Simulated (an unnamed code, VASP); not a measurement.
# Cross-check of BaTe between VASP and the unnamed code, part 2 of 2

Aim: how closely do two programs agree when they are given the same cell, functional and k mesh?

VASP 6.6.1 and the unnamed code.

So far: Set-up; VASP: band structure, HSE06.

The database entry behind the starting cell differs from later determinations by our own check (about 0.2 % short), so it need not match the best structure at ambient conditions.

## 3. The unnamed code: band structure, HSE06

Level of this step: the unnamed code beside VASP: Kohn-Sham DFT, plane waves, HSE06 (unnamed code).

The unnamed code runs on its default PAW (the set named soft_2) files.

The same cell, functional, mesh and smearing now go to the unnamed code, which takes its cutoff from its data sets.

Contents of input.yaml:

```yaml
crystal:
  lattice:
    - [0.0, 3.493, 3.493]
    - [3.493, 0.0, 3.493]
    - [3.493, 3.493, 0.0]
  atoms:
    - { symbol: Ba, position: [0.0, 0.0, 0.0] }
    - { symbol: Te, position: [0.5, 0.5, 0.5] }
hamiltonian:
  xc: { exchange: pbe, correlation: pbe, exx: { coeff: 0.25, omega: 0.2 } }
  pseudopotentials: { kind: paw }
kpoints:
  mp_grid: { grid: [4, 4, 4] }
  band_path:
    path:
      - [0.0, 0.0, 0.0]
      - [0.5, 0.0, 0.5]
      - [0.5, 0.22222, 0.72222]
      - [0.40278, 0.34722, 0.75]
      - [0.125, 0.125, 0.25]
      - [0.27778, 0.27778, 0.27778]
      - [0.55556, 0.38889, 0.55556]
      - [0.58333, 0.25, 0.66667]
      - [0.5, 0.30556, 0.69444]
      - [0.48611, 0.48611, 0.52778]
      - [0.625, 0.25, 0.625]
      - [0.5, 0.0, 0.5]
    npoints: 1
scf:
  occupations: { method: gaussian, width: 0.03 }
  n_extra_bands: 7
output:
  forces: true
  stress: true
  eigenvalues: true
```

Launch:

```console
dft run input.yaml --threads 4 --pin off --max-ram 9216MiB --backend cpu --events-out ev --progress --plain --runs-dir out
```

Numbers of over 12 decimals in the logs are rounded to 6 here.

The program printed:

```text
Warning: output.stress: scf.convergence.dr2_threshold = 1e-7 eV (the SCF's general default) is looser than the 2e-10 eV advised for a printed stress (1e-10 eV for each atom of the cell: 2). What an SCF threshold leaves in a stress goes as its square root, and in the free energy as the threshold itself, and one threshold admits the most on a small cell: [figures from the program's tests cut] Set scf.convergence.dr2_threshold to 2e-10 eV or tighter. The threshold is an SCF's pass mark: one that does not reach it within its budget of iterations ends unconverged, or closes short of it on a stop that the run arms, and scf.convergence.dr2_threshold's page says what that costs each kind of run
Warning: output.stress: scf.exx.energy_threshold = 1e-6 eV is looser than the 2e-8 eV advised for a stress under a hybrid functional (1e-8 eV for each atom of the cell: 2). Every SCF of the exchange loop can meet its threshold on dr2 while the loop round them stops early: no threshold on dr2 bounds what that leaves in the stress. Set scf.exx.energy_threshold to 2e-8 eV or tighter. The threshold is the loop's pass mark: a loop that does not reach it within its budget of cycles ends unconverged, and scf.exx.energy_threshold's page has the law
scf.n_extra_bands = 7 over 13 filled bands (N_el = 26.0): the run solves 20 bands
Engine: dft, aarch64-unknown-linux-gnu
Pseudopotentials: kind: paw
Pseudopotential: Ba, paw, valence charge 10, recommended cutoff 420 eV (normal), Ba.paw
Pseudopotential: Te, paw, valence charge 16, recommended cutoff 420 eV (normal), Te.paw
Functional definition: unnamed
  parameter a_1 = 0.25
  parameter omega_1 = 0.2/angstrom
  exchange = pbe_x + (-a_1)*pbe_x_sr(omega_1) + a_1*exact_x_sr(omega_1)
  correlation = pbe_c
Crystal: 2 atoms, lattice volume = 85.237 Å³
Basis set: ecut = 420 eV, 1687 PW (Γ), exchange–correlation on 72×72×72 points (8 copies of the dense FFT grid, shifted against one another)
Bands: 20, of which v1, the nominal top of the filled ones, is band 13 counted from 1 (12 counted from 0)
Symmetry: 48 space group operations
Space group: Fm-3m (ITA 225), of the structure as read, at distance tolerance 4.4e-5 Å
k-points: 8 of 64
Non-local potential: Ba, projectors of the file, l = 0: 3, l = 1: 2, l = 2: 2, l = 3: 2
Non-local potential: Te, projectors of the file, l = 0: 2, l = 1: 2, l = 2: 2, l = 3: 2
PAW form: soft (Blöchl's): semilocal exchange-correlation on the pseudo side does not see the compensation charge
PAW frozen core: Ba, regenerated for the run's functional, and the local potential with it (the file was generated under x = pbe(κ = 0.804, μ = 0.219515), c = pbe(β = 0.066725))
PAW frozen core: Te, regenerated for the run's functional, and the local potential with it (the file was generated under x = pbe(κ = 0.804, μ = 0.219515), c = pbe(β = 0.066725))
PAW one-centre angular grid: Ba, 194 points (default); XC on 64 Gauss nodes
PAW one-centre angular grid: Te, 590 points (default); XC on 64 Gauss nodes
Initial density: superposition of atomic densities (neutral atoms: chi_scale 0, normalization atom), corrected by the library's trained network
Initial wavefunctions: pseudopotential atomic-orbital guess
Functional: x = pbe(κ = 0.804, μ = 0.219515), c = pbe(β = 0.066725), warm-up for x = pbe(κ = 0.804, μ = 0.219515) + 0.25 (exact − pbe) at short range (hse, ω = 0.2 Å⁻¹), c = pbe(β = 0.066725)
SCF iter   1: F=—  HF=-12933.120602 eV  |F-HF|=—  |Δ(HF+E_count)|=         —  Δρ=7.33e-4  dr2=1.08e-3  ethr=1.77e-3  ⟨swp⟩=15.4  Hψ=987  notcnv=1
preconditioner: auto → none  [insulator: Δε(μ)=1.561 eV  Ē_g=12.178 eV  σ=0.030 eV  W_gap=1.00  n_scr=14 (ndim 8)  ℏωp=15.0 eV  f_vac=0.011  D(μ)=0.00/eV (n_scr^D=0)]
iter 2 solved again at ethr=1.89e-7 eV; its pass at ethr=4.15e-6 eV (dr2=4.92e-5 eV) is discarded
SCF iter   2: F=-12933.121285 eV  HF=-12933.121276 eV  |F-HF|=8.76e-6  |Δ(HF+E_count)|=   6.74e-4  Δρ=2.64e-4  dr2=5.19e-5  ethr=1.89e-7  ⟨swp⟩=3.5  Hψ=866  notcnv=0  defer=1
SCF 1 stopped early in 2 iterations: F = -12933.121285 eV  dr2 = 5.19e-5
  greatest PAW one-centre occupation: 0.997 electrons in one spin orbital (limit 2), on the Te atom at site 1 (counted from 0), in its partial waves of l = 2
Initial density: handed on by an earlier stage of this run
Initial wavefunctions: those handed on with the density
Functional: x = pbe(κ = 0.804, μ = 0.219515) + 0.25 (exact − pbe) at short range (hse, ω = 0.2 Å⁻¹), c = pbe(β = 0.066725)
Exchange kernel: α = 0.2500, screened, ω = 0.2000 Å⁻¹, Wigner–Seitz truncation, v(0) = 1125.7408 eV·Å³, q-mesh 4×4×4, nearest image of the exchange supercell L = 19.76 Å, pair-density grid 18×18×18, without the augmentation charges, whose exchange is taken in its separable form by FFT convolution over the k-point mesh (sized by the pseudopotential files, 27×27×27 at the most), smooth part of the exact exchange by density-matrix convolution
Frozen-core exchange: fock
SCF iter   1: F=—  HF=-12942.745826 eV  |F-HF|=—  |Δ(HF+E_count)|=         —  Δρ=2.40e-3  dr2=1.11e-2  ethr=2.00e-6  ⟨swp⟩=11.2  Hψ=899  notcnv=0
preconditioner: auto → none  [insulator: Δε(μ)=2.333 eV  Ē_g=13.738 eV  σ=0.030 eV  W_gap=1.00  n_scr=14 (ndim 8)  ℏωp=15.0 eV  f_vac=0.011  D(μ)=0.00/eV (n_scr^D=0)]
SCF iter   2: F=—  HF=-12942.741845 eV  |F-HF|=—  |Δ(HF+E_count)|=   3.98e-3  Δρ=9.67e-4  dr2=8.18e-4  ethr=2.00e-6  ⟨swp⟩=5.0  Hψ=561  notcnv=0
SCF iter   3: F=—  HF=-12942.745101 eV  |F-HF|=—  |Δ(HF+E_count)|=   3.26e-3  Δρ=6.56e-4  dr2=2.48e-4  ethr=1.99e-6  ⟨swp⟩=4.9  Hψ=504  notcnv=0  defer=1
SCF iter   4: F=—  HF=-12942.745093 eV  |F-HF|=—  |Δ(HF+E_count)|=   7.17e-6  Δρ=2.95e-4  dr2=5.08e-5  ethr=9.22e-7  ⟨swp⟩=2.2  Hψ=269  notcnv=0
SCF iter   5: F=—  HF=-12942.745098 eV  |F-HF|=—  |Δ(HF+E_count)|=   4.95e-6  Δρ=9.39e-6  dr2=5.77e-6  ethr=1.61e-7  ⟨swp⟩=2.8  Hψ=273  notcnv=0
SCF iter   6: F=-12942.745148 eV  HF=-12942.745149 eV  |F-HF|=1.19e-6  |Δ(HF+E_count)|=   5.03e-5  Δρ=3.67e-5  dr2=2.26e-6  ethr=3.49e-10  ⟨swp⟩=6.6  Hψ=732  notcnv=0  defer=6
SCF 2 stopped early in 6 iterations: F = -12942.745148 eV  dr2 = 2.26e-6
  greatest PAW one-centre occupation: 0.998 electrons in one spin orbital (limit 2), on the Te atom at site 1 (counted from 0), in its partial waves of l = 2
hybrid outer 1: dexx = +3.741e-3 eV, tail = 5.12e-5 eV
Exchange kernel: α = 0.2500, screened, ω = 0.2000 Å⁻¹, Wigner–Seitz truncation, v(0) = 1125.7408 eV·Å³, q-mesh 4×4×4, nearest image of the exchange supercell L = 19.76 Å, pair-density grid 18×18×18, without the augmentation charges, whose exchange is taken in its separable form by FFT convolution over the k-point mesh (sized by the pseudopotential files, 27×27×27 at the most), smooth part of the exact exchange by density-matrix convolution
Frozen-core exchange: fock
SCF iter   1: F=—  HF=-12942.745196 eV  |F-HF|=—  |Δ(HF+E_count)|=         —  Δρ=2.47e-5  dr2=1.12e-6  ethr=9.85e-7  ⟨swp⟩=6.2  Hψ=380  notcnv=0
preconditioner: auto → none  [insulator: Δε(μ)=2.295 eV  Ē_g=13.739 eV  σ=0.030 eV  W_gap=1.00  n_scr=14 (ndim 8)  ℏωp=15.0 eV  f_vac=0.014  D(μ)=0.00/eV (n_scr^D=0)]
SCF iter   2: F=—  HF=-12942.745196 eV  |F-HF|=—  |Δ(HF+E_count)|=   1.49e-7  Δρ=9.76e-6  dr2=5.77e-8  ethr=4.29e-9  ⟨swp⟩=4.6  Hψ=403  notcnv=0
SCF iter   3: F=-12942.745196 eV  HF=-12942.745196 eV  |F-HF|=5.66e-10  |Δ(HF+E_count)|=   5.00e-9  Δρ=2.35e-6  dr2=1.19e-8  ethr=1.88e-10  ⟨swp⟩=4.5  Hψ=407  notcnv=0  defer=3
SCF 3 converged in 3 iterations: F = -12942.745196 eV  dr2 = 1.19e-8
  Residual-converged pass: ⟨swp⟩=4.0  Hψ=409  notcnv=0  max |occ|·‖R‖ = 2.3e-6 eV (tolerance 2.4e-6 eV)  dr2=1.17e-8  dr2_onsite=2.69e-10  max |Δocc| = 0.0e0
hybrid outer 2: dexx = +9.424e-8 eV, tail = 2.76e-8 eV, Δε = 2.10e-3 eV (about 1.42e-4 eV left of the loop's levels)
NSCF: frozen V_eff on 12 k-points
hybrid SCF converged: 2 outer / 9 inner (+2 warm-up), last move |dexx| = 9.42e-8 eV, tail = 2.76e-8 eV
Stability not checked: this state was not tested for a lower state beside it, because the functional holds exact exchange (a hybrid, or Hartree-Fock), whose exchange loop this test does not read (fock_operator; see scf.lower_state_search)
Free energy (F): -12942.745196 eV
Frozen-core exchange: fock
Harris-Foulkes:  -12942.745196 eV  (|F-HF|=5.66e-10)
Internal energy: -12942.745196 eV  (E = F + TS)
E sigma→0 (E₀):  -12942.745196 eV
Fermi energy:    7.102952 eV
--- Per-component energies (eV) ---
  E_band       = -378.366179
  E_kinetic    = 349.636415
  E_local      = -1840.428284  (includes V_loc(G=0)·N_el)
  E_nonlocal   = -254.582778
  E_hartree    = 1036.467908
  E_xc         = -235.908453
  E_vxc        = -193.768891  (∫ρ·V_xc dr)
  E_exx        = -64.627907  (= α·E_x^exact, valence–valence)
  E_paw        = -9891.417065  (= ΣΔE_a)
  E_vpaw       = -382.901053  (= ΣTr[D̂ρ^β])
  E_aug_tail   = -0.000180  (compensation charges beyond the density's cutoff)
  E_ewald      = -2041.556240
  E_core_change = -0.328608  (= ΣΔE_core)
  E_smearing   = -0.000000  (= −TS)
  E_closure    = -0.000003  (closes the sum)
  Σ components = -12942.745196   (vs F -12942.745196, Δ=0.00e0)
--- Forces (eV/Å), atoms counted from 1 ---
  atom   1  Ba    -0.00000000     0.00000000     0.00000000
  atom   2  Te     0.00000000    -0.00000000     0.00000000
  max |Σ_I F_I| component: 2.96e-30 eV/Å
--- Stress (GPa, compression-positive) ---
        0.832908      -0.000000      -0.000000
        0.000000       0.832908      -0.000000
       -0.000000       0.000000       0.832908
  P = ⅓ Tr σ = 0.8329 GPa (8.329 kbar)
--- Band table (eV; the first three rows and the last of 8) ---
  k-point 0: bands = [... 9 lower, -4.4331, 5.9558, 5.9558, 5.9558, 9.7815, 9.8011, 9.8011, 9.8011, ... 3 higher]
  k-point 1: bands = [... 9 lower, -3.9672, 4.5464, 5.2863, 5.2863, 9.9255, 10.5570, 10.5570, 11.7621, ... 3 higher]
  k-point 2: bands = [... 9 lower, -3.5363, 3.5838, 4.8026, 4.8026, 10.8777, 11.8013, 11.9886, 11.9886, ... 3 higher]
  k-point 7: bands = [... 9 lower, -3.9309, 4.6181, 4.9696, 4.9696, 10.3439, 10.3439, 11.7850, 12.2128, ... 3 higher]
```

Run time: 34 s. Hardware: 4 threads of Arm Neoverse V2, shared host; peak memory 1.1 GiB.

## 4. Side by side

Known differences besides the PAW data sets themselves: exact exchange at q = 0 is treated differently, which shows on coarse meshes; VASP keeps PBE cores, the unnamed code makes them for the functional; the data sets hold 26 valence electrons in the unnamed code (default PAW (the set named soft_2) files) and 16 in VASP; the cutoff is 420 eV in the unnamed code and 350 eV in VASP; VASP takes a coarser grid for exact exchange (PRECFOCK = Fast). Total energies have different zeros and are not compared.

Compared:

```
                     quantity  unnamed  VASP  difference
gap over the path points (eV)   2.294  2.239      +0.055
```

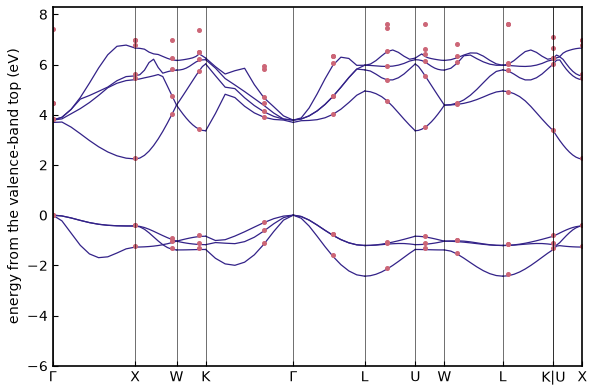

Bands from VASP (lines) and levels from the unnamed code (dots). Dots without a line are higher empty bands that the VASP plot leaves out.

Levels at points of the path, from each program's valence-band top (eV; 3 filled, then empty):

```
k (reciprocal lattice)                           unnamed                              VASP
     0.000 0.000 0.000     0.00 0.00 0.00 3.83 3.85 3.85     0.00 0.00 0.00 3.69 3.79 3.79
     0.500 0.000 0.500  -1.22 -0.41 -0.41 2.29 5.46 5.64  -1.27 -0.43 -0.43 2.24 5.40 5.55
     0.500 0.222 0.722  -1.31 -1.04 -0.92 4.03 4.76 5.81  -1.36 -1.09 -0.97 4.02 4.76 5.76
     0.403 0.347 0.750  -1.32 -1.11 -0.81 3.45 5.74 6.21  -1.37 -1.17 -0.85 3.42 5.75 6.16
     0.125 0.125 0.250  -1.11 -0.59 -0.27 3.92 4.16 4.46  -1.15 -0.63 -0.29 3.90 4.12 4.37
     0.278 0.278 0.278  -1.59 -0.76 -0.76 4.04 4.76 4.76  -1.64 -0.80 -0.80 4.02 4.73 4.73
     0.556 0.389 0.556  -2.09 -1.10 -1.07 4.56 5.40 5.96  -2.14 -1.16 -1.12 4.55 5.39 5.92
     0.583 0.250 0.667  -1.32 -1.11 -0.82 3.52 5.55 6.15  -1.37 -1.16 -0.87 3.50 5.56 6.10
     0.500 0.306 0.694  -1.50 -1.00 -0.97 4.42 4.48 6.10  -1.55 -1.05 -1.02 4.41 4.47 6.06
     0.486 0.486 0.528  -2.35 -1.15 -1.15 4.90 5.79 6.02  -2.41 -1.20 -1.20 4.92 5.74 5.96
```

Among the levels compared (up to four filled and three empty ones at each point), filled levels agree within 58 meV and empty ones within 131 meV.

## 5. Results

- difference in gap over the path points (band structure, HSE06): 0.055 eV

What this shows: The difference in gap over the path points is 0.055 eV (band structure, HSE06), within the 0.08 eV picked in this series as the mark of a large difference. How closely two codes agree says nothing of how well the functional describes the real material.

[Lines on the potential files, build, host, timing and source positions are cut from VASP's logs without a mark.]

[Logs are printed without paths, hosts, clocks, repeated set-up lines and the standing remarks that a program may print on its own settings, such as how far it seeks lower states.]

[Hosts, paths, dates, database ids (printed as entryN), source tags and the programs' standing remarks are cut or masked in the printed files.]
